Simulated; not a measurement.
# NaAu: a trial structure relaxed

The task: take a trial cell of NaAu to zero force and stress.

Computed with an electronic-structure code (DFT PBE, scalar-relativistic, plane waves, PAW, unless a step's input says otherwise).

1 further run of the same task is left out (it didn't finish).

### Step 1. The system as given

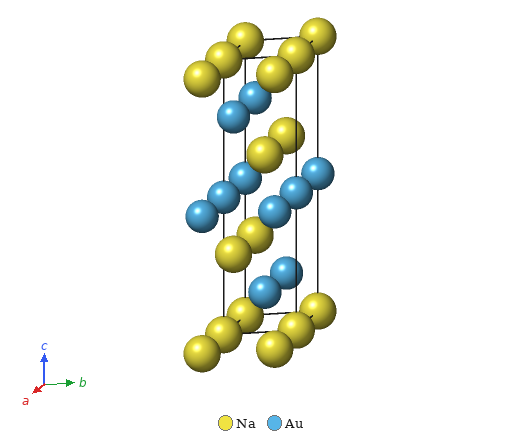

Start, viewed slightly off an axis; sodium yellow, gold blue. 2×1×1 cells are drawn. Atoms on the faces are drawn again on the opposite ones. The cell drawn here is the conventional one.

Coordinates:

```cif
data_structure
_symmetry_space_group_name_H-M 'P 1'
_symmetry_Int_Tables_number 1
_cell_length_a 4.7473
_cell_length_b 4.7473
_cell_length_c 4.7473
_cell_angle_alpha 41.851
_cell_angle_beta 41.851
_cell_angle_gamma 41.851
_cell_volume 43.07
loop_
_atom_site_label
_atom_site_type_symbol
_atom_site_fract_x
_atom_site_fract_y
_atom_site_fract_z
_atom_site_occupancy
Na1 Na 0.00000 0.00000 0.00000 1
Au1 Au 0.50000 0.50000 0.50000 1
```

A structure generator made this guess: species swapped into a database cell of MgSn (R-3m, No. 166), with Na on the Mg sites and Au on the Sn sites. Lengths come from tabulated atomic sizes and are only a guess.

### Step 2. A first look at the guess

File input.yaml:

```yaml
crystal:
  lattice:
    - [1.69550526, 0.97890042, 4.32480943]
    - [-1.69550526, 0.97890042, 4.32480943]
    - [0.0, -1.95780083, 4.32480943]
  atoms:
    - { symbol: Na, position: [0.0, 0.0, 0.0] }
    - { symbol: Au, position: [0.5, 0.5, 0.5] }
basis:
  ecutwfc: 420
kpoints:
  mp_grid: { grid: [6, 6, 6] }
hamiltonian:
  xc: pbe
scf:
  occupations: { method: gaussian, width: 0.1 }
  lower_state_search: "off"
output:
  forces: true
  stress: true
  eigenvalues: true
```

Launch:

```bash
dft run input.yaml --threads 1 --pin off --max-ram 2048MiB --backend cpu --events-out ev --progress --plain --runs-dir out
```

Log, cut to the lines that bear on the results:

```text
Warning: RAYON_NUM_THREADS=1 ignored (pool sized by the plan → 1); use --threads N
[...]
Pseudopotentials: kind: paw
Pseudopotential: Na, paw, valence charge 9, recommended cutoff 420 eV (normal), Na.paw
Pseudopotential: Au, paw, valence charge 19, recommended cutoff 420 eV (normal), Au.paw
Functional definition: PBE
[...]
Crystal: 2 atoms, lattice volume = 43.068 Å³
Basis set: ecut = 420 eV, 831 PW (Γ), exchange–correlation on 64×64×64 points (8 copies of the dense FFT grid, shifted against one another)
Bands: 18, of which v1, the nominal top of the filled ones, is band 14 counted from 1 (13 counted from 0)
Symmetry: 12 space group operations
Space group: R-3m (ITA 166), of the structure as read, at distance tolerance 3.5e-5 Å
[...]
SCF converged after 6 iterations
Free energy (F): -14635.908248 eV
[...]
E sigma→0 (E₀):  -14635.907403 eV
Entropy (-TS):   -0.001690 eV (-0.845 meV/atom)
Fermi energy:    9.477027 eV
[...]
--- Forces (eV/Å), atoms counted from 1 ---
  atom   1  Na     0.00000000     0.00000000     0.00000000
  atom   2  Au     0.00000000     0.00000000    -0.00000000
[...]
--- Stress (GPa, compression-positive) ---
        1.393451       0.000000       0.000000
        0.000000       1.393451       0.000000
       -0.000000       0.000000       3.588204
  P = ⅓ Tr σ = 2.1250 GPa (21.250 kbar)
--- Band table (eV; the first three rows and the last of 32) ---
  k-point 0: bands = ["-95.2310", "-46.7926", "-46.6193", "-46.6193", "-42.4815", "-14.3961", "-14.3961", "-14.3794", "3.3932", "5.3621", "6.1132", "6.1132", "6.4721", "6.4721", "12.3108", "15.1346", "22.3261", "22.6864"]
[...]
```

Wall time 1.5 s (1 thread of Intel Xeon Platinum 8375C at 2.90GHz (Ice Lake), shared host); peak memory 0.35 GiB.

The probe gives pressure 2.1 GPa, largest force 0.00 eV/Å, gap on this mesh none (metal). The relaxation goes to the converged mesh at once.

### Step 3. Full relaxation

Edit input.yaml of step 2 so:

```diff
@@ -11,3 +11,3 @@
 kpoints:
-  mp_grid: { grid: [6, 6, 6] }
+  mp_grid: { grid: [21, 21, 21] }
 hamiltonian:
@@ -16,3 +16,2 @@
   occupations: { method: gaussian, width: 0.1 }
-  lower_state_search: "off"
 output:
@@ -21 +20,10 @@
   eigenvalues: true
+  write_density: true
+  write_potential: true
+  elf: true
+  volumetric_format: npy
+relax:
+  adjacent_minimum: "off"
+  f_tol: 0.01
+  max_steps: 80
+  cell: { stress_tol: 0.05 }
```

Launch:

```bash
dft run input.yaml --threads 1 --pin off --max-ram 2048MiB --backend cpu --events-out ev --progress --plain --runs-dir out
```

Log:

```text
Warning: RAYON_NUM_THREADS=1 ignored (pool sized by the plan → 1); use --threads N
Engine: dft, x86_64-unknown-linux-gnu
[... 4 set-up lines as earlier in the session ...]
  parameter kappa = 0.804
  parameter beta = 0.06672455060314922
  exchange = pbe_x(kappa = kappa, mu = beta*pi^2/3)
  correlation = pbe_c(beta = beta)
Crystal: 2 atoms, lattice volume = 43.068 Å³
Basis set: ecut = 420 eV, 831 PW (Γ), exchange–correlation on 64×64×64 points (8 copies of the dense FFT grid, shifted against one another)
Bands: 18, of which v1, the nominal top of the filled ones, is band 14 counted from 1 (13 counted from 0)
[... 2 set-up lines as earlier in the session ...]
k-points: 891 of 9261
Non-local potential: Na, projectors of the file, l = 0: 3, l = 1: 2, l = 2: 1
Non-local potential: Au, projectors of the file, l = 0: 3, l = 1: 2, l = 2: 2, l = 3: 1
PAW form: soft (Blöchl's): semilocal exchange-correlation on the pseudo side does not see the compensation charge
PAW one-centre angular grid: Na, 110 points (default); XC on 64 Gauss nodes
PAW one-centre angular grid: Au, 590 points (default); XC on 64 Gauss nodes
Initial density: superposition of atomic densities (neutral atoms: chi_scale 0, normalization atom), corrected by the library's trained network
Initial wavefunctions: pseudopotential atomic-orbital guess
Functional: x = pbe(κ = 0.804, μ = 0.2195149727645171), c = pbe(β = 0.06672455060314922)
SCF iter   1: F=—  HF=-14635.903760 eV  |F-HF|=—  |Δ(HF+E_count)|=         —  Δρ=1.51e-3  dr2=8.28e-4  ethr=1.77e-3  ⟨swp⟩=5.2  Hψ=67663  notcnv=0
preconditioner: auto → Kerker (q_TF=auto, 2.539 Å⁻¹)  [metal: Δε(μ)=0.002 eV  Ē_g=15.983 eV  σ=0.100 eV  W_gap=0.01  n_scr=14 (ndim 8)  ℏωp=24.0 eV  f_vac=0.001  D(μ)=0.86/eV (n_scr^D=2)]
SCF iter   2: F=—  HF=-14635.904288 eV  |F-HF|=—  |Δ(HF+E_count)|=   5.28e-4  Δρ=7.36e-4  dr2=1.62e-4  ethr=2.96e-6  ⟨swp⟩=2.2  Hψ=31079  notcnv=0
SCF iter   3: F=—  HF=-14635.904335 eV  |F-HF|=—  |Δ(HF+E_count)|=   4.65e-5  Δρ=2.23e-4  dr2=1.95e-5  ethr=5.80e-7  ⟨swp⟩=2.0  Hψ=20530  notcnv=0
SCF iter   4: F=—  HF=-14635.904339 eV  |F-HF|=—  |Δ(HF+E_count)|=   4.43e-6  Δρ=5.90e-5  dr2=2.90e-6  ethr=6.98e-8  ⟨swp⟩=2.1  Hψ=21559  notcnv=0
SCF iter   5: F=—  HF=-14635.904340 eV  |F-HF|=—  |Δ(HF+E_count)|=   1.07e-6  Δρ=1.94e-5  dr2=3.56e-7  ethr=1.04e-8  ⟨swp⟩=2.0  Hψ=20807  notcnv=0
SCF iter   6: F=-14635.904340 eV  HF=-14635.904340 eV  |F-HF|=3.38e-8  |Δ(HF+E_count)|=   5.79e-8  Δρ=8.90e-6  dr2=7.28e-8  ethr=3.57e-10  ⟨swp⟩=8.9  Hψ=99770  notcnv=0
SCF 1 converged in 6 iterations: F = -14635.904340 eV  dr2 = 7.28e-8
relax step   1: F+E_penalty+E_count = -14635.90433996 eV  Δ(F+E_penalty+E_count) = +0.000e0 eV  max|allowed force component| = 1.178e-28 eV/Å  Δτ_max = 0.0000 Å  P = +1.935 GPa  Ω = 43.068 Å³  (6 SCF iters, dr2 threshold 1.00e-7 eV, accepted)
Crystal: 2 atoms, lattice volume = 44.718 Å³
Basis set: ecut = 420 eV, 867 PW (Γ), exchange–correlation on 64×64×64 points (8 copies of the dense FFT grid, shifted against one another)
Initial density: handed on by an earlier stage of this run
Initial wavefunctions: those handed on with the density
iter 1 solved again at ethr=2.57e-5 eV; its pass at ethr=3.10e-3 eV (dr2=7.20e-3 eV) is discarded
SCF iter   1: F=—  HF=-14635.931259 eV  |F-HF|=—  |Δ(HF+E_count)|=         —  Δρ=3.25e-3  dr2=7.24e-3  ethr=2.57e-5  ⟨swp⟩=2.0  Hψ=91619  notcnv=0
preconditioner: auto → Kerker (q_TF=auto, 2.524 Å⁻¹)  [metal: Δε(μ)=0.007 eV  Ē_g=8.952 eV  σ=0.100 eV  W_gap=0.04  n_scr=14 (ndim 8)  ℏωp=19.2 eV  f_vac=0.009  D(μ)=0.82/eV (n_scr^D=2)]
SCF iter   2: F=—  HF=-14635.929610 eV  |F-HF|=—  |Δ(HF+E_count)|=   1.65e-3  Δρ=1.66e-3  dr2=1.84e-3  ethr=2.57e-5  ⟨swp⟩=1.6  Hψ=19294  notcnv=0
SCF iter   3: F=—  HF=-14635.929059 eV  |F-HF|=—  |Δ(HF+E_count)|=   5.51e-4  Δρ=5.85e-4  dr2=3.20e-4  ethr=6.58e-6  ⟨swp⟩=1.5  Hψ=17515  notcnv=0
SCF iter   4: F=—  HF=-14635.928936 eV  |F-HF|=—  |Δ(HF+E_count)|=   1.22e-4  Δρ=1.95e-4  dr2=3.18e-5  ethr=1.14e-6  ⟨swp⟩=2.3  Hψ=23077  notcnv=0
SCF iter   5: F=—  HF=-14635.928912 eV  |F-HF|=—  |Δ(HF+E_count)|=   2.45e-5  Δρ=5.02e-5  dr2=1.60e-6  ethr=1.13e-7  ⟨swp⟩=2.1  Hψ=21645  notcnv=0
SCF iter   6: F=-14635.928912 eV  HF=-14635.928912 eV  |F-HF|=7.91e-8  |Δ(HF+E_count)|=   3.18e-9  Δρ=1.62e-5  dr2=1.72e-7  ethr=7.14e-10  ⟨swp⟩=9.6  Hψ=118986  notcnv=0
SCF 2 converged in 6 iterations: F = -14635.928912 eV  dr2 = 1.72e-7
  Residual-converged pass: ⟨swp⟩=1.0  Hψ=19623  notcnv=0  max |occ|·‖R‖ = 7.1e-9 eV (tolerance 1.0e-8 eV)  dr2=1.72e-7  dr2_onsite=1.35e-8  max |Δocc| = 2.8e-10
relax step   2: F+E_penalty+E_count = -14635.92891173 eV  Δ(F+E_penalty+E_count) = -2.457e-2 eV  max|allowed force component| = 3.955e-28 eV/Å  Δτ_max = 0.0000 Å  P = +0.024 GPa  Ω = 44.718 Å³  energy of the carried Pulay correction = -2.690e-4 eV  (6 SCF iters, dr2 threshold 2.00e-7 eV, accepted)
Crystal: 2 atoms, lattice volume = 44.833 Å³
Basis set: ecut = 420 eV, 897 PW (Γ), exchange–correlation on 64×64×64 points (8 copies of the dense FFT grid, shifted against one another)
iter 1 solved again at ethr=1.66e-5 eV; its pass at ethr=3.10e-3 eV (dr2=4.66e-3 eV) is discarded
SCF iter   1: F=—  HF=-14635.942170 eV  |F-HF|=—  |Δ(HF+E_count)|=         —  Δρ=2.89e-3  dr2=4.50e-3  ethr=1.66e-5  ⟨swp⟩=1.4  Hψ=97557  notcnv=0
preconditioner: auto → LDOS  [metal: Δε(μ)=0.003 eV  Ē_g=8.850 eV  σ=0.100 eV  W_gap=0.01  n_scr=14 (ndim 8)  ℏωp=19.2 eV  f_vac=0.012  D(μ)=0.77/eV (n_scr^D=2)  β→1.0]
SCF iter   2: F=—  HF=-14635.941240 eV  |F-HF|=—  |Δ(HF+E_count)|=   9.30e-4  Δρ=1.12e-3  dr2=4.25e-4  ethr=1.61e-5  ⟨swp⟩=2.0  Hψ=21148  notcnv=0
SCF iter   3: F=—  HF=-14635.941212 eV  |F-HF|=—  |Δ(HF+E_count)|=   2.83e-5  Δρ=6.73e-4  dr2=2.46e-4  ethr=1.52e-6  ⟨swp⟩=2.4  Hψ=28554  notcnv=0
SCF iter   4: F=—  HF=-14635.941151 eV  |F-HF|=—  |Δ(HF+E_count)|=   6.07e-5  Δρ=2.67e-4  dr2=3.84e-5  ethr=8.78e-7  ⟨swp⟩=2.2  Hψ=19266  notcnv=0
SCF iter   5: F=—  HF=-14635.941137 eV  |F-HF|=—  |Δ(HF+E_count)|=   1.38e-5  Δρ=5.14e-5  dr2=1.62e-6  ethr=1.37e-7  ⟨swp⟩=2.0  Hψ=20626  notcnv=0
SCF iter   6: F=-14635.941137 eV  HF=-14635.941137 eV  |F-HF|=1.00e-8  |Δ(HF+E_count)|=   3.01e-7  Δρ=5.92e-6  dr2=1.50e-8  ethr=7.14e-10  ⟨swp⟩=6.2  Hψ=97693  notcnv=0
the search or the solves at the SCF's close seem to have found levels that the self-consistency loop had missed (the run counts 2). By its estimate they hold under 1e-12 electrons; where the run keeps them, the occupations were computed again with them
SCF 3 converged in 6 iterations: F = -14635.941137 eV  dr2 = 1.50e-8
relax step   3: F+E_penalty+E_count = -14635.94113703 eV  Δ(F+E_penalty+E_count) = -1.223e-2 eV  max|allowed force component| = 2.945e-29 eV/Å  Δτ_max = 0.0000 Å  P = -0.886 GPa  Ω = 44.833 Å³  energy of the carried Pulay correction = -2.947e-4 eV  (6 SCF iters, dr2 threshold 2.00e-7 eV, accepted)
[... from here on, the SCF cycles and remarks between the steps are left out ...]
relax step   4: F+E_penalty+E_count = -14635.98722823 eV  Δ(F+E_penalty+E_count) = -4.609e-2 eV  max|allowed force component| = 2.577e-29 eV/Å  Δτ_max = 0.0000 Å  P = -1.585 GPa  Ω = 43.189 Å³  energy of the carried Pulay correction = -5.211e-5 eV  (8 SCF iters, dr2 threshold 2.00e-7 eV, accepted)
relax step   5: F+E_penalty+E_count = -14636.01810522 eV  Δ(F+E_penalty+E_count) = -3.088e-2 eV  max|allowed force component| = 2.524e-29 eV/Å  Δτ_max = 0.0000 Å  P = -0.852 GPa  Ω = 40.894 Å³  energy of the carried Pulay correction = +3.096e-4 eV  (8 SCF iters, dr2 threshold 2.00e-7 eV, accepted)
relax step   6: F+E_penalty+E_count = -14636.00184902 eV  Δ(F+E_penalty+E_count) = +1.626e-2 eV  max|allowed force component| = 6.311e-29 eV/Å  Δτ_max = 0.0000 Å  P = +2.907 GPa  Ω = 38.212 Å³  energy of the carried Pulay correction = +7.906e-4 eV  (7 SCF iters, dr2 threshold 2.00e-7 eV, rejected (line search))
relax step   7: F+E_penalty+E_count = -14636.02140541 eV  Δ(F+E_penalty+E_count) = -3.300e-3 eV  max|allowed force component| = 6.311e-30 eV/Å  Δτ_max = 0.0000 Å  P = +0.157 GPa  Ω = 40.137 Å³  energy of the carried Pulay correction = +4.437e-4 eV  (10 SCF iters, accepted)
relax step   8: F+E_penalty+E_count = -14636.01056175 eV  Δ(F+E_penalty+E_count) = +1.084e-2 eV  max|allowed force component| = 5.890e-29 eV/Å  Δτ_max = 0.0000 Å  P = -0.834 GPa  Ω = 41.604 Å³  energy of the carried Pulay correction = +2.023e-4 eV  (8 SCF iters, dr2 threshold 6.70e-8 eV, rejected (line search))
relax step   9: F+E_penalty+E_count = -14636.02145371 eV  Δ(F+E_penalty+E_count) = -4.830e-5 eV  max|allowed force component| = 8.835e-29 eV/Å  Δτ_max = 0.0000 Å  P = +0.006 GPa  Ω = 40.276 Å³  energy of the carried Pulay correction = +4.198e-4 eV  (10 SCF iters, accepted)
relax step  10: F+E_penalty+E_count = -14636.02347307 eV  Δ(F+E_penalty+E_count) = -2.019e-3 eV  max|allowed force component| = 1.935e-28 eV/Å  Δτ_max = 0.0000 Å  P = +0.144 GPa  Ω = 40.276 Å³  stress off target by 4.19e-1 GPa  SCF on the basis re-selected at this cell (its energy is not comparable with the rows above)  (10 SCF iters)
relax step  11: F+E_penalty+E_count = -14636.02374183 eV  Δ(F+E_penalty+E_count) = -2.688e-4 eV  max|allowed force component| = 2.025e-28 eV/Å  Δτ_max = 0.0000 Å  P = +0.029 GPa  Ω = 40.345 Å³  energy of the carried Pulay correction = -1.515e-5 eV  (4 SCF iters, dr2 threshold 2.00e-7 eV, accepted)
relax step  12: F+E_penalty+E_count = -14636.02375116 eV  Δ(F+E_penalty+E_count) = -9.335e-6 eV  max|allowed force component| = 5.049e-29 eV/Å  Δτ_max = 0.0000 Å  P = +0.001 GPa  Ω = 40.362 Å³  energy of the carried Pulay correction = -1.895e-5 eV  (4 SCF iters, dr2 threshold 1.87e-8 eV, accepted)
iter 1 solved again at ethr=5.28e-9 eV; its pass at ethr=3.10e-3 eV (dr2=1.48e-6 eV) is discarded
SCF iter   1: F=—  HF=-14636.023788 eV  |F-HF|=—  |Δ(HF+E_count)|=         —  Δρ=1.68e-5  dr2=1.48e-8  ethr=5.28e-9  ⟨swp⟩=4.3  Hψ=121900  notcnv=0
preconditioner: auto → Kerker (q_TF=auto, 2.567 Å⁻¹)  [metal: Δε(μ)=0.004 eV  Ē_g=16.480 eV  σ=0.100 eV  W_gap=0.03  n_scr=16 (ndim 8)  ℏωp=24.8 eV  f_vac=0.000  D(μ)=0.67/eV (n_scr^D=2)]
SCF iter   2: F=—  HF=-14636.023769 eV  |F-HF|=—  |Δ(HF+E_count)|=   1.88e-5  Δρ=8.75e-6  dr2=6.63e-9  ethr=5.30e-11  ⟨swp⟩=2.0  Hψ=25169  notcnv=0
SCF iter   3: F=—  HF=-14636.023770 eV  |F-HF|=—  |Δ(HF+E_count)|=   2.12e-7  Δρ=1.20e-6  dr2=1.72e-9  ethr=2.37e-11  ⟨swp⟩=2.1  Hψ=18143  notcnv=0
SCF iter   4: F=—  HF=-14636.023770 eV  |F-HF|=—  |Δ(HF+E_count)|=   1.11e-9  Δρ=7.46e-7  dr2=4.30e-10  ethr=6.13e-12  ⟨swp⟩=1.0  Hψ=16059  notcnv=0
SCF iter   5: F=—  HF=-14636.023770 eV  |F-HF|=—  |Δ(HF+E_count)|=  8.40e-10  Δρ=2.35e-7  dr2=2.89e-11  ethr=1.54e-12  ⟨swp⟩=2.3  Hψ=22867  notcnv=0
SCF iter   6: F=-14636.023770 eV  HF=-14636.023770 eV  |F-HF|=3.64e-12  |Δ(HF+E_count)|=  1.82e-12  Δρ=1.21e-7  dr2=5.01e-12  ethr=1.00e-12  ⟨swp⟩=5.1  Hψ=66385  notcnv=0
SCF 13 converged in 6 iterations: F = -14636.023770 eV  dr2 = 5.01e-12
relax step  13: F+E_penalty+E_count = -14636.02376964 eV  Δ(F+E_penalty+E_count) = -1.848e-5 eV  max|allowed force component| = 1.010e-28 eV/Å  Δτ_max = 0.0000 Å  P = +0.001 GPa  Ω = 40.362 Å³  stress off target by 1.69e-3 GPa  SCF on the basis re-selected at this cell (its energy is not comparable with the rows above)  (6 SCF iters)
basis re-selected at this cell: Δ(F+E_penalty+E_count) = -1.848e-5 eV, ΔP = -0.000 GPa vs the last step (what re-selecting the basis moved, of the pressure what is left beyond the Pulay correction that the steps carried, after the strain that the cell walked since its last selection, with what the two solves' SCF thresholds leave and, on support functions, any second-order correction that the steps lacked; it is no measure of the basis error at this ecutwfc). This SCF's stress stands 1.69e-3 GPa from its target on what of the cell is left free (relax.cell.stress_tol is 5.00e-2 GPa) and its largest allowed force component is 1.01e-28 eV/Å (relax.f_tol is 1.00e-2 eV/Å): within both
SCF converged after 6 iterations
Free energy (F): -14636.023770 eV
Harris-Foulkes:  -14636.023770 eV  (|F-HF|=3.64e-12)
Internal energy: -14636.020427 eV  (E = F + TS)
E sigma→0 (E₀):  -14636.022098 eV
Entropy (-TS):   -0.003343 eV (-1.671 meV/atom)
Fermi energy:    10.882428 eV
--- Per-component energies (eV) ---
  E_band       = -545.162005
  E_kinetic    = 725.667417
  E_local      = -3611.809460  (includes V_loc(G=0)·N_el)
  E_nonlocal   = 188.903173
  E_hartree    = 1439.369633
  E_xc         = -266.968409
  E_vxc        = -325.183416  (∫ρ·V_xc dr)
  E_paw        = -9969.689952  (= ΣΔE_a)
  E_vpaw       = -401.480353  (= ΣTr[D̂ρ^β])
  E_aug_tail   = 0.001369  (compensation charges beyond the density's cutoff)
  E_ewald      = -3141.494198
  E_smearing   = -0.003343  (= −TS)
  E_closure    = 0.000000  (closes the sum)
  Σ components = -14636.023770   (vs F -14636.023770, Δ=0.00e0)
--- Forces (eV/Å), atoms counted from 1 ---
  atom   1  Na    -0.00000000     0.00000000    -0.00000000
  atom   2  Au     0.00000000     0.00000000     0.00000000
  max |Σ_I F_I| component: 1.35e-28 eV/Å
--- Stress (GPa, compression-positive) ---
        0.000004       0.000000       0.000000
        0.000000       0.000004       0.000000
        0.000000       0.000000       0.001689
  P = ⅓ Tr σ = 0.0006 GPa (0.006 kbar)
--- Band table (eV; the first three rows and the last of 891) ---
  k-point 0: bands = ["-94.4453", "-45.9508", "-45.8083", "-45.8083", "-41.7937", "-13.6666", "-13.6666", "-13.6633", "3.6602", "5.9042", "6.8616", "6.8616", "7.7866", "7.7866", "11.1553", "13.4621", "25.2239", "26.7097"]
  k-point 1: bands = ["-94.4452", "-45.9506", "-45.8101", "-45.8088", "-41.7933", "-13.6709", "-13.6675", "-13.6626", "3.7243", "5.9272", "6.8409", "6.8955", "7.7227", "7.7792", "11.2382", "13.5153", "24.8819", "25.8901"]
  k-point 2: bands = ["-94.4450", "-45.9500", "-45.8153", "-45.8101", "-41.7921", "-13.6833", "-13.6702", "-13.6607", "3.9137", "5.9934", "6.7855", "6.9957", "7.5526", "7.7576", "11.4623", "13.6776", "23.6584", "25.5003"]
  k-point 890: bands = ["-94.4452", "-45.9507", "-45.8101", "-45.8088", "-41.7930", "-13.6710", "-13.6677", "-13.6673", "4.1351", "6.6213", "6.8433", "6.8981", "7.4910", "7.7913", "8.0831", "18.5107", "21.9106", "24.4740"]
--- Relaxed structure (11 steps of the walk, 9 accepted, 2 SCFs on fresh bases) ---
  F+E_penalty+E_count = -14636.02376964 eV   max|allowed force component| = 1.010e-28 eV/Å   (the final SCF, on the basis selected at the relaxed cell)
  cell:  # Å, volume = 40.3617 Å³
    - [1.5312503203387182, 0.8840677865592584, 4.969202968982589]
    - [-1.5312503203387182, 0.8840677865592584, 4.969202968982589]
    - [-3.931656780799527e-34, -1.7681355673735204, 4.969202970004678]
  atoms:
    - { symbol: Na, position: [4.383788611003839e-34, 5.850996983770427e-34, 4.50256760636527e-34] }
    - { symbol: Au, position: [0.5, 0.5, 0.5] }
```

Wall time 11 min (1 thread of Intel Xeon Platinum 8375C at 2.90GHz (Ice Lake), shared host); peak memory 0.89 GiB.

Step by step:

```csv
step,energy from step 1 (eV/cell),largest force component (eV/Å),pressure (GPa),volume (Å³)
1,0.0000,0.0000,1.94,43.07
2,-0.0246,0.0000,0.02,44.72
3,-0.0368,0.0000,-0.89,44.83
4,-0.0829,0.0000,-1.58,43.19
5,-0.1138,0.0000,-0.85,40.89
6,-0.0975,0.0000,2.91,38.21
7,-0.1171,0.0000,0.16,40.14
8,-0.1062,0.0000,-0.83,41.60
9,-0.1171,0.0000,0.01,40.28
10,-0.1191,0.0000,0.14,40.28
11,-0.1194,0.0000,0.03,40.34
12,-0.1194,0.0000,0.00,40.36
13,-0.1194,0.0000,0.00,40.36
```

Step 1 is the start. Steps 10, 13 each repeat the geometry before them on a plane-wave basis chosen anew, so the energy can jump there without any move. Steps 6, 8 were tried and not accepted.

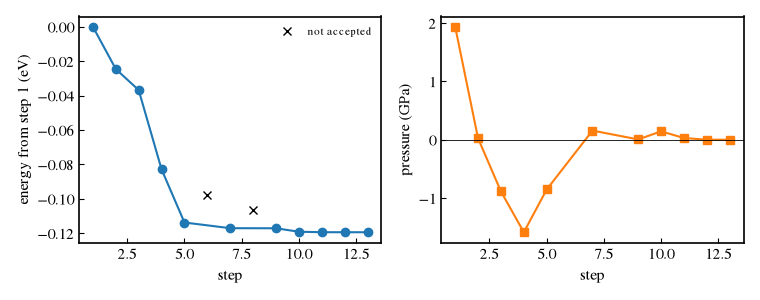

Energy and pressure along the relaxation.

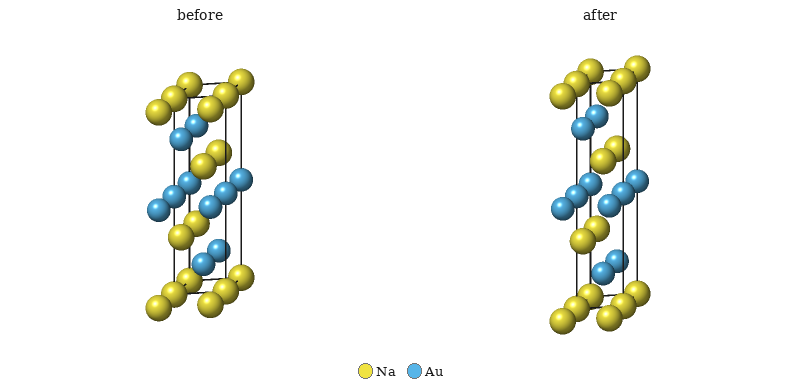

Before and after, at one scale.

Lengths and angles in the start's conventional setting:

|  | before | after | change |
| --- | --- | --- | --- |
| a (Å) | 3.391 | 3.063 | -9.7 % |
| b (Å) | 3.391 | 3.063 | -9.7 % |
| c (Å) | 12.974 | 14.908 | +14.9 % |
| volume (Å³/atom) | 21.53 | 20.18 | -6.3 % |
| shortest distance (Å) | 2.917 | 3.050 | +4.5 % |
| space group (0.01 Å) | R-3m | R-3m | same |

The run keeps the 12 symmetry operations of the start, so it could not have lowered the symmetry.

Axes a, b and c in the maps are those of this run's conventional cell (a, b, c = 3.063, 3.063, 14.908 Å).

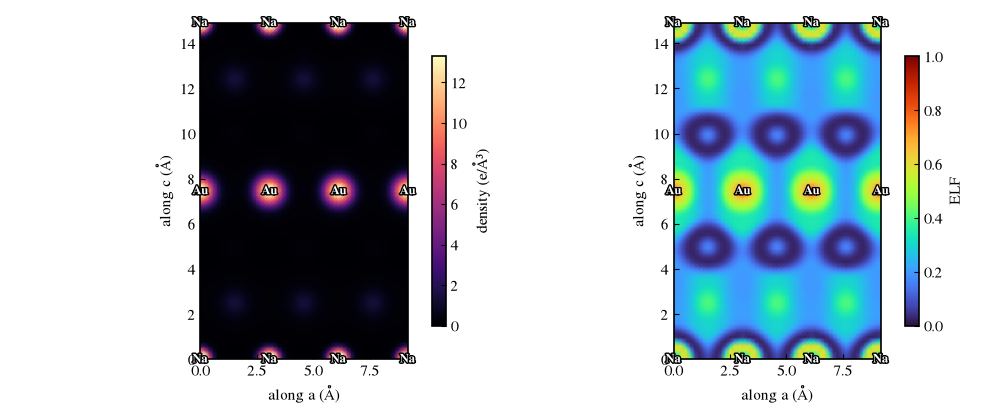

Density (left) and ELF (right) in a lattice plane of the grid's cell (edges 3.06 and 14.91 Å, at 0.000 of the third edge), which holds Na and Au. Only atoms in the plane are labelled; the density scale stops at 13.29 e/Å³. Both are smooth fields of the valence electrons: close to the nuclei they are not physical.

[end of part 1 of 2]
